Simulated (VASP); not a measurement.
# Which axis? Three views of Ni

Ni in the hexagonal space group P6₃/mmc, a = 2.416 Å and c = 3.969 Å. The picture shows the structure after relaxing cell and atoms with LDA in VASP.

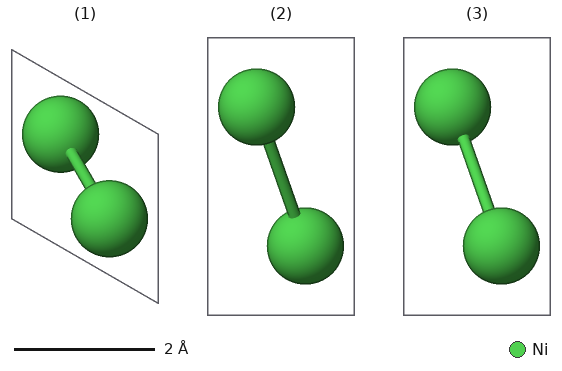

**Which panel looks down c?** Panel (1). Down c the outline of a hexagonal cell is a rhombus with angles of 60° and 120°, 2.42 Å on a side. The other two show rectangles of 2.09 by 3.97 Å, since a and b make an angle of 120° and so one of them is seen foreshortened.

Run time: 4.5 min on 2 MPI ranks of Intel Xeon Platinum 8259CL at 2.50GHz (Skylake/Cascade Lake), shared host (VASP, relaxation (driven by ASE), LDA, spin-polarised, Ni, 2 atoms, k-mesh 18×18×10, cutoff 400 eV).
